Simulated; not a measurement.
# Electron bands of TiSe₂

A single layer of TiSe₂ with a hexagonal cell, 3.1 Å from its lowest to its highest nuclei, with a = 3.536 Å in the plane. These bands were calculated with the PBE functional (a plane-wave cutoff of 420 eV and 18 × 18 × 1 k-points). Zero is the Fermi level.

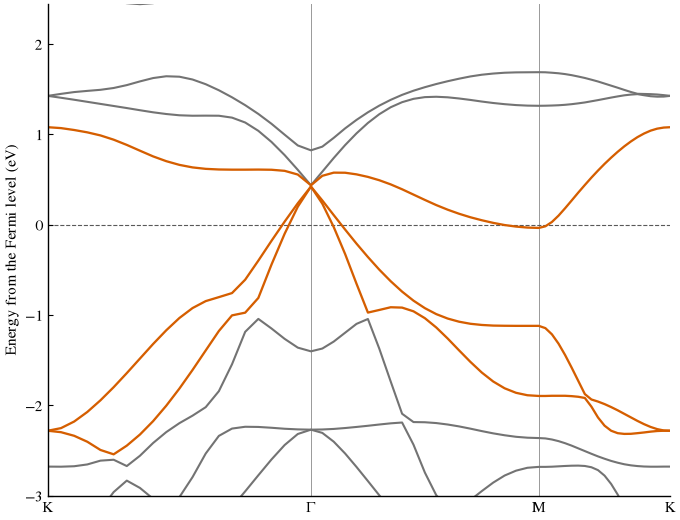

There is no gap: three bands pass through the Fermi level on the path. The lowest of them runs from −2.54 eV between K and Γ (about 25 % of the way from K) to 0.42 eV at Γ. Another, higher up, runs from −2.28 eV at K to 0.42 eV at Γ. Spin–orbit coupling isn't included.

Measured cost: 23 s on 4 threads of Intel Xeon at 2.80GHz (Skylake/Cascade Lake), shared host (SCF, bands and DOS, PBE, TiSe2, 3 atoms, k-mesh 18×18×1, cutoff 420 eV).
